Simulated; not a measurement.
Geometry relaxation of HfSi$_{39}$ (charge −1) (part 1 of 3)

HfSi$_{39}$ (defect cell, 40 atoms in the cell, total charge −1), computed with DFT PBE, scalar-relativistic, plane waves, PAW, spin-polarised.

The structure derives from a Materials Project entry. It belongs to a series of runs on one base structure; here: Hf on a Si site (b), charge -1, atoms relaxed at the host's cell. Figures and captions count atoms from 1; the log counts them from 0 in places.

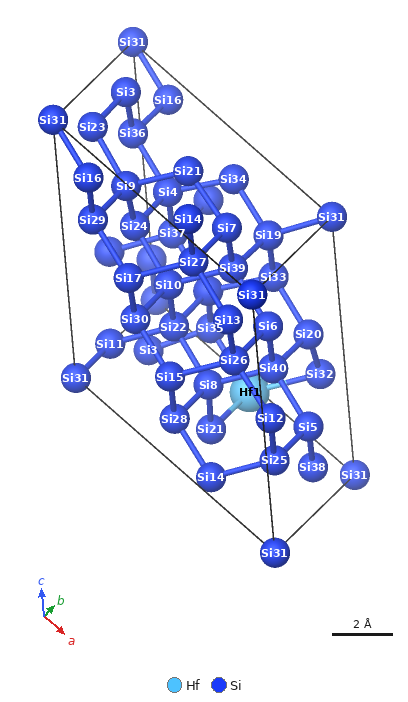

The structure as given in the input (ball-and-stick view of the cell of the calculation, seen slightly off an axis; atoms are numbered from 1 in the order of the input). An atom can appear more than once, as a periodic image. Near neighbours in the periodic cell (some may lie outside the picture): Hf has 4 Si at 2.60 Å; Si has 4 Si at 2.34 to 2.37 Å; Si has 1 Hf at 2.60 Å and 3 Si at 2.34 to 2.35 Å.

### Key numbers

| quantity | value |
| --- | --- |
| outcome | converged |
| electrons treated | 183 |
| free energy | −40508.4757 eV |
| Fermi energy | 7.131 eV |
| gap on the k-point mesh | none (metallic) |
| net moment of the cell | 0.18 μB |
| integrated absolute moment | 0.20 μB |
| final volume | 818.38 Å³ |
| largest force (length of the vector) at the end | 0.007 eV/Å |
| hardware | 4 threads of Arm Neoverse N1, 16 GiB of memory available, shared host |
| wall time | 7.8 min (CPU time 30 min) |
| peak memory | 2.9 GiB |

### Remarks

The cell is charged and computed with a neutralising background, so its energy and pressure depend on the cell and aren't those of a real crystal. Spin–orbit coupling is left out, which matters for Hf.

### The input
```yaml
crystal:
  lattice:
    - [-8.2051404881, 2.7350468294, -5.4700936587]
    - [8.2051404881, -2.7350468294, -5.4700936587]
    - [-2.7350468294, -8.2051404881, 5.4700936587]
  atoms:
    - { symbol: Hf, position: [0.575, 0.775, 0.1], spin: 0.2 }
    - { symbol: Si, position: [0.4226615657, 0.7226113572, 0.4050956814] }
    - { symbol: Si, position: [0.1171486989, 0.6216621289, 0.9988766904] }
    - { symbol: Si, position: [0.2720870019, 0.6777171041, 0.7004267398] }
    - { symbol: Si, position: [0.9732449559, 0.5741020105, 0.2972173692] }
    - { symbol: Si, position: [0.825, 0.525, 0.6] }
    - { symbol: Si, position: [0.6722828959, 0.4727096357, 0.8943698978] }
    - { symbol: Si, position: [0.5227854385, 0.4182720085, 0.2011233096] }
    - { symbol: Si, position: [0.2175156758, 0.3175658843, 0.7949043186] }
    - { symbol: Si, position: [0.3739724133, 0.3767550441, 0.5008570546] }
    - { symbol: Si, position: [0.075, 0.275, 0.1] }
    - { symbol: Si, position: [0.9317279915, 0.2328513011, 0.40451343] }
    - { symbol: Si, position: [0.7758979895, 0.1731153587, 0.6991429454] }
    - { symbol: Si, position: [0.6273886428, 0.1324843242, 5.02085e-05] }
    - { symbol: Si, position: [0.4783397379, 0.0779129981, 0.3056301022] }
    - { symbol: Si, position: [0.1768846413, 0.9760275867, 0.9027826308] }
    - { symbol: Si, position: [0.325, 0.025, 0.6] }
    - { symbol: Si, position: [0.0324341157, 0.9273384343, 0.1999497915] }
    - { symbol: Si, position: [0.7283378711, 0.8272145615, 0.79548657] }
    - { symbol: Si, position: [0.8772903643, 0.8716602621, 0.4995732602] }
    - { symbol: Si, position: [0.4896878802, 0.4724579378, -0.0100710416], spin: 0.2 }
    - { symbol: Si, position: [0.3488146933, 0.4487362005, 0.2996992313] }
    - { symbol: Si, position: [0.0490369691, 0.349115462, 0.9003007687] }
    - { symbol: Si, position: [0.2038742994, 0.4065640534, 0.6044649736] }
    - { symbol: Si, position: [0.9012637995, 0.3009630309, 0.2000784928] }
    - { symbol: Si, position: [0.7535256305, 0.2511246173, 0.5020709744] }
    - { symbol: Si, position: [0.6015183423, 0.2013958458, 0.7971250013] }
    - { symbol: Si, position: [0.4505906742, 0.1461257006, 0.102689754] }
    - { symbol: Si, position: [0.1486041542, 0.0457291554, 0.7001224965] }
    - { symbol: Si, position: [0.3042708446, 0.104393341, 0.4028749987] }
    - { symbol: Si, position: [1.000884538, 1.0011853067, 0.9999215072] }
    - { symbol: Si, position: [0.8775420622, 0.9674710205, 0.3172299424], spin: 0.2 }
    - { symbol: Si, position: [0.7020990798, 0.8994093258, 0.5955350264] }
    - { symbol: Si, position: [0.5502410781, 0.8603121198, 0.8827700576], spin: 0.2 }
    - { symbol: Si, position: [0.3825289795, 0.7997589219, 0.2100710416], spin: 0.2 }
    - { symbol: Si, position: [0.0988753827, 0.7009463571, 0.8024010133] }
    - { symbol: Si, position: [0.245606659, 0.7484816577, 0.4998775035] }
    - { symbol: Si, position: [0.9434359466, 0.6479009202, 0.097310246] }
    - { symbol: Si, position: [0.6490536429, 0.5514546561, 0.6979290256] }
    - { symbol: Si, position: [0.7985453439, 0.5964743695, 0.3975989867] }
  host:
    lattice:
      - [0.0, 2.7350468294, 2.7350468294]
      - [2.7350468294, 0.0, 2.7350468294]
      - [2.7350468294, 2.7350468294, 0.0]
    atoms:
      - { symbol: Si, position: [0.25, 0.25, 0.25] }
      - { symbol: Si, position: [0.0, 0.0, 0.0] }
total_charge: -1
basis:
  ecutwfc: 420
  xc_grid: 2
kpoints:
  mp_grid: { grid: [3, 3, 3], shift: [0.0, 0.0, 0.0] }
hamiltonian:
  xc: pbe
scf:
  occupations: { method: gaussian, width: 0.01 }
output:
  forces: true
  stress: false
  eigenvalues: true
  populations: true
  charged_corrections:
    defect_position: [0.575, 0.775, 0.1]
    epsilon: [[12.9823, 0.0, 0.0], [0.0, 12.9823, 0.0], [0.0, 0.0, 12.9823]]
  write_density: true
  write_potential: true
  elf: true
  volumetric_format: npy
magnetization:
  spin_polarized: true
relax:
  adjacent_minimum: "off"
  f_tol: 0.025
  max_steps: 45
```

Launch command:
```bash
dft run input.yaml --threads 4 --pin off --max-ram 8192MiB --backend cpu --events-out ev --progress --plain --runs-dir out
```

### Log
```
Engine: dft, aarch64-unknown-linux-gnu
Pseudopotentials: kind: paw
Pseudopotential: Hf, paw, valence charge 26, recommended cutoff 420 eV (normal), Hf.paw
Pseudopotential: Si, paw, valence charge 4, recommended cutoff 420 eV (normal), Si.paw
Functional definition: PBE
  parameter kappa = 0.804
  parameter beta = 0.06672455060314922
  exchange = pbe_x(kappa = kappa, mu = beta*pi^2/3)
  correlation = pbe_c(beta = beta)
Crystal: 40 atoms, lattice volume = 818.379 Å³
Basis set: ecut = 420 eV, 15995 PW (Γ), exchange–correlation on 144×144×144 points (8 copies of the dense FFT grid, shifted against one another)
Bands: 132, of which v1, the nominal top of the filled ones, is band 92 counted from 1 (91 counted from 0)
Symmetry: 4 space group operations
Space group: I-4 (ITA 82), of the structure as read, at distance tolerance 9.4e-5 Å
Magnetic group: BNS 82.39 (UNI 699), of the structure as read, at distance tolerance 9.4e-5 Å
k-points: 6 of 27 (time reversal used)
Non-local potential: Hf, projectors of the file, l = 0: 3, l = 1: 2, l = 2: 2, l = 3: 3
Non-local potential: Si, projectors of the file, l = 0: 2, l = 1: 2, l = 2: 2
PAW form: soft (Blöchl's): semilocal exchange-correlation on the pseudo side does not see the compensation charge
PAW one-centre angular grid: Hf, 590 points (default); XC on 64 Gauss nodes
PAW one-centre angular grid: Si, 110 points (default); XC on 64 Gauss nodes
Initial density: superposition of atomic densities (chi_scale 0.1, normalization cell, long waves kept (reshape's long-wave potential 0.19 eV rms))
Starting moments: Σ|m| = 1 μB on 5 of 40 sites
Initial wavefunctions: pseudopotential atomic-orbital guess
Functional: x = pbe(κ = 0.804, μ = 0.2195149727645171), c = pbe(β = 0.06672455060314922)
SCF iter   1: F=—  HF=-40502.383896 eV  |F-HF|=—  |Δ(HF+E_count)|=         —  Δρ=2.33e-2 (↑2.32e-2 ↓2.33e-2)  dr2=2.63e1  dr2_m=1.44e-2  M=0.630 μB ∫|m|=0.648 μB  β_m=0.30  ethr=3.10e-3  ⟨swp⟩=6.2  Hψ=7032  notcnv=0  defer=231
Mixer restart at iter 1: flushing history
preconditioner: auto → Resta (q_TF=auto, 2.126 Å⁻¹)  ε∞=5.1  [insulator: Δε(μ)=0.019 eV  Ē_g=8.456 eV  σ=0.010 eV  W_gap=0.69  n_scr=138 (ndim 8)  ℏωp=17.2 eV  f_vac=0.000  D(μ)=9.42/eV (n_scr^D=42)  ε∞_Penn≈5.1]
spin=Collinear: Resta preconditioning applied to the charge; magnetization (m = ρ↑ − ρ↓) channel mixes plain (no charge-response kernel on spin).
SCF iter   2: F=—  HF=-40505.092394 eV  |F-HF|=—  |Δ(HF+E_count)|=    2.71e0  Δρ=1.71e-2 (↑1.69e-2 ↓1.71e-2)  dr2=1.12e1  dr2_m=6.10e-3  M=0.630 μB ∫|m|=0.640 μB  β_m=0.60  ethr=3.10e-3  ⟨swp⟩=3.0  Hψ=2022  notcnv=0  defer=399
SCF iter   3: F=—  HF=-40508.714753 eV  |F-HF|=—  |Δ(HF+E_count)|=    3.62e0  Δρ=4.47e-3 (↑4.34e-3 ↓4.47e-3)  dr2=7.43e-1  dr2_m=5.25e-4  M=0.629 μB ∫|m|=0.638 μB  β_m=0.58  ethr=3.10e-3  ⟨swp⟩=2.5  Hψ=2847  notcnv=0  defer=407
SCF iter   4: F=—  HF=-40508.454834 eV  |F-HF|=—  |Δ(HF+E_count)|=   2.60e-1  Δρ=1.87e-3 (↑1.87e-3 ↓1.62e-3)  dr2=1.91e-1  dr2_m=1.65e-3  M=0.482 μB ∫|m|=0.504 μB  β_m=0.57  ethr=4.06e-4  ⟨swp⟩=4.8  Hψ=4018  notcnv=0  defer=392
SCF iter   5: F=—  HF=-40508.450047 eV  |F-HF|=—  |Δ(HF+E_count)|=         —  Δρ=7.12e-4 (↑7.12e-4 ↓6.50e-4)  dr2=1.70e-2  dr2_m=6.37e-4  M=0.431 μB ∫|m|=0.449 μB  β_m=0.57  ethr=1.04e-4  ⟨swp⟩=2.3  Hψ=2778  notcnv=0  defer=392
Mixer restart at iter 5: flushing history
SCF iter   6: F=—  HF=-40508.459501 eV  |F-HF|=—  |Δ(HF+E_count)|=   9.45e-3  Δρ=4.44e-4 (↑4.10e-4 ↓4.44e-4)  dr2=7.44e-3  dr2_m=1.94e-4  M=0.396 μB ∫|m|=0.415 μB  β_m=0.64  ethr=9.29e-6  ⟨swp⟩=2.7  Hψ=2905  notcnv=0  defer=392
SCF iter   7: F=—  HF=-40508.465329 eV  |F-HF|=—  |Δ(HF+E_count)|=   5.83e-3  Δρ=3.31e-4 (↑3.31e-4 ↓2.76e-4)  dr2=2.73e-3  dr2_m=2.80e-4  M=0.310 μB ∫|m|=0.332 μB  β_m=0.72  ethr=4.06e-6  ⟨swp⟩=2.1  Hψ=2782  notcnv=0  defer=392
SCF iter   8: F=—  HF=-40508.468603 eV  |F-HF|=—  |Δ(HF+E_count)|=   3.27e-3  Δρ=2.03e-4 (↑2.03e-4 ↓1.17e-4)  dr2=3.98e-4  dr2_m=1.59e-4  M=0.191 μB ∫|m|=0.218 μB  β_m=0.86  ethr=1.49e-6  ⟨swp⟩=2.0  Hψ=2776  notcnv=0  defer=392
SCF iter   9: F=—  HF=-40508.469158 eV  |F-HF|=—  |Δ(HF+E_count)|=   5.55e-4  Δρ=5.98e-5 (↑5.98e-5 ↓4.03e-5)  dr2=3.06e-5  dr2_m=1.30e-5  M=0.170 μB ∫|m|=0.187 μB  β_m=0.89  ethr=2.18e-7  ⟨swp⟩=2.2  Hψ=2753  notcnv=0  defer=392
SCF iter  10: F=—  HF=-40508.469202 eV  |F-HF|=—  |Δ(HF+E_count)|=   4.42e-5  Δρ=2.40e-5 (↑2.40e-5 ↓1.45e-5)  dr2=7.76e-6  dr2_m=1.86e-6  M=0.165 μB ∫|m|=0.178 μB  β_m=0.95  ethr=1.67e-8  ⟨swp⟩=2.5  Hψ=2694  notcnv=0  defer=392
SCF iter  11: F=—  HF=-40508.469212 eV  |F-HF|=—  |Δ(HF+E_count)|=   9.67e-6  Δρ=4.55e-6 (↑4.55e-6 ↓4.35e-6)  dr2=7.80e-7  dr2_m=5.80e-8  M=0.162 μB ∫|m|=0.173 μB  β_m=0.97  ethr=4.24e-9  ⟨swp⟩=2.3  Hψ=2692  notcnv=0  defer=392
SCF iter  12: F=-40508.469212 eV  HF=-40508.469212 eV  |F-HF|=3.60e-7  |Δ(HF+E_count)|=   4.93e-7  Δρ=2.43e-6 (↑2.43e-6 ↓1.66e-6)  dr2=5.16e-7  dr2_m=7.60e-9  M=0.162 μB ∫|m|=0.172 μB  ethr=4.26e-10  ⟨swp⟩=19.6  Hψ=15627  notcnv=0
SCF 1 converged in 12 iterations: F = -40508.469212 eV  dr2 = 5.16e-7
  greatest PAW one-centre occupation: 0.998 electrons in one spin orbital (limit 2), on the Hf atom at site 0 (counted from 0), in its partial waves of l = 0
relax step   1: F+E_penalty+E_count = -40508.46921198 eV  Δ(F+E_penalty+E_count) = +0.000e0 eV  max|allowed force component| = 8.346e-2 eV/Å  Δτ_max = 0.0000 Å  (12 SCF iters, dr2 threshold 1.56e-5 eV, accepted)
Initial density: handed on by an earlier stage of this run
Starting moments: Σ|m| = 1 μB on 5 of 40 sites; this step starts from the density that it was given
Initial wavefunctions: those handed on with the density
iter 1 solved again at ethr=2.17e-6 eV; its pass at ethr=3.10e-3 eV (dr2=3.97e-3 eV) is discarded
SCF iter   1: F=—  HF=-40508.471704 eV  |F-HF|=—  |Δ(HF+E_count)|=         —  Δρ=3.43e-4 (↑3.40e-4 ↓3.43e-4)  dr2=4.48e-3  dr2_m=8.85e-6  M=0.174 μB ∫|m|=0.184 μB  β_m=0.65  ethr=2.17e-6  ⟨swp⟩=3.2  Hψ=4779  notcnv=0  defer=398
preconditioner: auto → Kerker (q_TF=auto, 2.089 Å⁻¹)  [metal: Δε(μ)=0.003 eV  Ē_g=8.153 eV  σ=0.010 eV  W_gap=0.17  n_scr=138 (ndim 8)  ℏωp=17.2 eV  f_vac=0.000  D(μ)=19.83/eV (n_scr^D=138)]
spin=Collinear: Kerker preconditioning applied to the charge; magnetization (m = ρ↑ − ρ↓) channel mixes plain (no charge-response kernel on spin).
SCF iter   2: F=—  HF=-40508.473576 eV  |F-HF|=—  |Δ(HF+E_count)|=   1.87e-3  Δρ=1.94e-4 (↑1.94e-4 ↓1.71e-4)  dr2=2.59e-3  dr2_m=1.15e-5  M=0.182 μB ∫|m|=0.194 μB  β_m=0.65  ethr=2.17e-6  ⟨swp⟩=2.0  Hψ=1647  notcnv=0  defer=398
SCF iter   3: F=—  HF=-40508.474475 eV  |F-HF|=—  |Δ(HF+E_count)|=   8.99e-4  Δρ=9.32e-5 (↑9.32e-5 ↓6.22e-5)  dr2=1.38e-3  dr2_m=3.86e-6  M=0.186 μB ∫|m|=0.201 μB  β_m=0.82  ethr=1.42e-6  ⟨swp⟩=2.2  Hψ=1927  notcnv=0  defer=398
preconditioner: auto → Resta (q_TF=auto, 2.126 Å⁻¹)  ε∞=5.4  [insulator: Δε(μ)=0.015 eV  Ē_g=8.148 eV  σ=0.010 eV  W_gap=0.58  n_scr=138 (ndim 8)  ℏωp=17.2 eV  f_vac=0.000  D(μ)=16.69/eV (n_scr^D=86)  ε∞_Penn≈5.4]
spin=Collinear: Resta preconditioning applied to the charge; magnetization (m = ρ↑ − ρ↓) channel mixes plain (no charge-response kernel on spin).
SCF iter   4: F=—  HF=-40508.474409 eV  |F-HF|=—  |Δ(HF+E_count)|=   6.56e-5  Δρ=8.78e-5 (↑8.78e-5 ↓8.69e-5)  dr2=2.86e-4  dr2_m=1.09e-7  M=0.186 μB ∫|m|=0.202 μB  β_m=0.60  ethr=7.54e-7  ⟨swp⟩=2.6  Hψ=2810  notcnv=0  defer=398
SCF iter   5: F=—  HF=-40508.474163 eV  |F-HF|=—  |Δ(HF+E_count)|=   2.47e-4  Δρ=2.30e-5 (↑2.30e-5 ↓2.15e-5)  dr2=3.26e-5  dr2_m=2.76e-8  M=0.186 μB ∫|m|=0.203 μB  β_m=0.80  ethr=1.56e-7  ⟨swp⟩=2.0  Hψ=2685  notcnv=0  defer=398
SCF iter   6: F=—  HF=-40508.474255 eV  |F-HF|=—  |Δ(HF+E_count)|=   9.21e-5  Δρ=9.38e-6 (↑9.38e-6 ↓7.90e-6)  dr2=8.94e-6  dr2_m=1.54e-8  M=0.186 μB ∫|m|=0.202 μB  β_m=0.90  ethr=1.78e-8  ⟨swp⟩=2.6  Hψ=2703  notcnv=0  defer=398
SCF iter   7: F=—  HF=-40508.474266 eV  |F-HF|=—  |Δ(HF+E_count)|=   1.15e-5  Δρ=2.96e-6 (↑2.96e-6 ↓2.47e-6)  dr2=1.10e-6  dr2_m=2.52e-9  M=0.185 μB ∫|m|=0.202 μB  β_m=0.95  ethr=4.88e-9  ⟨swp⟩=2.0  Hψ=2673  notcnv=0  defer=398
SCF iter   8: F=—  HF=-40508.474267 eV  |F-HF|=—  |Δ(HF+E_count)|=   9.85e-7  Δρ=5.95e-7 (↑5.75e-7 ↓5.95e-7)  dr2=2.14e-8  dr2_m=1.70e-10  M=0.185 μB ∫|m|=0.202 μB  β_m=0.98  ethr=6.02e-10  ⟨swp⟩=3.0  Hψ=2703  notcnv=0  defer=398
SCF iter   9: F=-40508.474267 eV  HF=-40508.474267 eV  |F-HF|=5.31e-8  |Δ(HF+E_count)|=   2.38e-8  Δρ=6.77e-7 (↑6.77e-7 ↓4.82e-7)  dr2=5.76e-8  dr2_m=1.60e-10  M=0.185 μB ∫|m|=0.202 μB  ethr=1.17e-11  ⟨swp⟩=13.7  Hψ=11865  notcnv=0
SCF 2 converged in 9 iterations: F = -40508.474267 eV  dr2 = 5.76e-8
relax step   2: F+E_penalty+E_count = -40508.47426721 eV  Δ(F+E_penalty+E_count) = -5.055e-3 eV  max|allowed force component| = 4.835e-2 eV/Å  Δτ_max = 0.0198 Å  (9 SCF iters, accepted)
SCF iter   1: F=—  HF=-40508.475441 eV  |F-HF|=—  |Δ(HF+E_count)|=         —  Δρ=1.11e-4 (↑1.07e-4 ↓1.11e-4)  dr2=5.43e-4  dr2_m=6.88e-7  M=0.185 μB ∫|m|=0.201 μB  β_m=0.65  ethr=2.27e-6  ⟨swp⟩=3.0  Hψ=3198  notcnv=0  defer=392
preconditioner: auto → Resta (q_TF=auto, 2.126 Å⁻¹)  ε∞=5.4  [insulator: Δε(μ)=0.011 eV  Ē_g=8.143 eV  σ=0.010 eV  W_gap=0.50  n_scr=138 (ndim 8)  ℏωp=17.2 eV  f_vac=0.000  D(μ)=17.68/eV (n_scr^D=102)  ε∞_Penn≈5.4]
spin=Collinear: Resta preconditioning applied to the charge; magnetization (m = ρ↑ − ρ↓) channel mixes plain (no charge-response kernel on spin).
SCF iter   2: F=—  HF=-40508.475599 eV  |F-HF|=—  |Δ(HF+E_count)|=   1.57e-4  Δρ=5.17e-5 (↑5.17e-5 ↓4.95e-5)  dr2=1.63e-4  dr2_m=4.18e-7  M=0.183 μB ∫|m|=0.199 μB  β_m=0.65  ethr=2.97e-7  ⟨swp⟩=2.0  Hψ=1942  notcnv=0  defer=392
preconditioner: auto → Kerker (q_TF=auto, 2.089 Å⁻¹)  [metal: Δε(μ)=0.009 eV  Ē_g=8.144 eV  σ=0.010 eV  W_gap=0.46  n_scr=138 (ndim 8)  ℏωp=17.2 eV  f_vac=0.000  D(μ)=18.08/eV (n_scr^D=118)]
spin=Collinear: Kerker preconditioning applied to the charge; magnetization (m = ρ↑ − ρ↓) channel mixes plain (no charge-response kernel on spin).
SCF iter   3: F=—  HF=-40508.475684 eV  |F-HF|=—  |Δ(HF+E_count)|=   8.54e-5  Δρ=2.00e-5 (↑2.00e-5 ↓1.25e-5)  dr2=4.54e-5  dr2_m=2.30e-7  M=0.182 μB ∫|m|=0.197 μB  β_m=0.74  ethr=8.93e-8  ⟨swp⟩=2.0  Hψ=2636  notcnv=0  defer=392
SCF iter   4: F=—  HF=-40508.475675 eV  |F-HF|=—  |Δ(HF+E_count)|=   8.68e-6  Δρ=1.28e-5 (↑1.28e-5 ↓1.14e-5)  dr2=1.03e-5  dr2_m=2.94e-8  M=0.182 μB ∫|m|=0.196 μB  β_m=0.69  ethr=2.48e-8  ⟨swp⟩=2.0  Hψ=2685  notcnv=0  defer=392
SCF iter   5: F=—  HF=-40508.475672 eV  |F-HF|=—  |Δ(HF+E_count)|=   3.18e-6  Δρ=5.10e-6 (↑5.10e-6 ↓3.83e-6)  dr2=1.24e-6  dr2_m=1.12e-8  M=0.182 μB ∫|m|=0.196 μB  β_m=0.84  ethr=5.63e-9  ⟨swp⟩=2.0  Hψ=2680  notcnv=0  defer=392
SCF iter   6: F=—  HF=-40508.475676 eV  |F-HF|=—  |Δ(HF+E_count)|=   3.85e-6  Δρ=2.08e-6 (↑2.08e-6 ↓1.39e-6)  dr2=3.83e-7  dr2_m=2.12e-9  M=0.182 μB ∫|m|=0.197 μB  β_m=0.92  ethr=6.79e-10  ⟨swp⟩=2.8  Hψ=2721  notcnv=0  defer=392
SCF iter   7: F=—  HF=-40508.475676 eV  |F-HF|=—  |Δ(HF+E_count)|=   1.87e-7  Δρ=5.27e-7 (↑5.26e-7 ↓5.27e-7)  dr2=2.29e-8  dr2_m=8.73e-11  M=0.182 μB ∫|m|=0.197 μB  β_m=0.96  ethr=2.09e-10  ⟨swp⟩=2.4  Hψ=2680  notcnv=0  defer=392
SCF iter   8: F=-40508.475676 eV  HF=-40508.475676 eV  |F-HF|=1.40e-8  |Δ(HF+E_count)|=   3.51e-9  Δρ=3.72e-7 (↑3.72e-7 ↓2.88e-7)  dr2=1.68e-8  dr2_m=3.07e-11  M=0.182 μB ∫|m|=0.197 μB  ethr=1.25e-11  ⟨swp⟩=11.6  Hψ=10414  notcnv=0
SCF 3 converged in 8 iterations: F = -40508.475676 eV  dr2 = 1.68e-8
relax step   3: F+E_penalty+E_count = -40508.47567621 eV  Δ(F+E_penalty+E_count) = -1.409e-3 eV  max|allowed force component| = 5.795e-3 eV/Å  Δτ_max = 0.0069 Å  (8 SCF iters, accepted)
```
